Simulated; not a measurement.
# LaScO₃: density of states by element and shell

LaScO₃ (space group Pnma, No. 62), a = 5.791 Å, b = 8.095 Å and c = 5.680 Å. Calculated with the r²SCAN functional (a plane-wave cutoff of 500 eV and 4 × 4 × 4 k-points); the density of states was taken on 6 × 6 × 8 k-points. The curves are smoothed (Gaussian, σ = 0.1 eV). Zero is the top of the valence band.

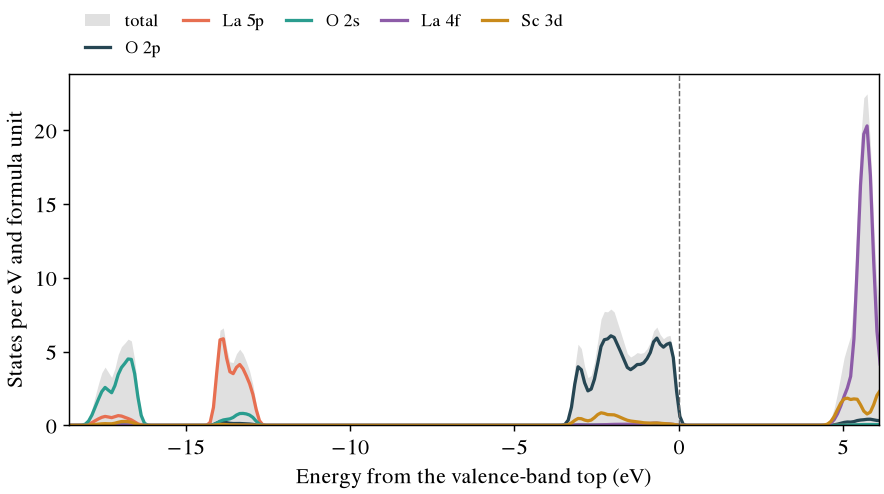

## Read from the plot

1. Read off the gap.
2. What are the highest filled states made of?
3. Where in the plot is the highest peak of filled states, and what makes it?

## Answers

1. About 4.5 eV.
2. Mostly O 2p (90 %), counted over the uppermost 1 eV.
3. Near −2.1 eV; mostly O 2p (77 %).

r²SCAN as a rule gives too small a gap. Empty 4f states come out too low at this level.

Measured cost: 2.2 min on 4 threads of Arm Neoverse V2, shared host (SCF, bands and DOS, r2SCAN, LaScO3, 20 atoms, k-mesh 4×4×4, cutoff 500 eV, dense mesh 6×6×8).
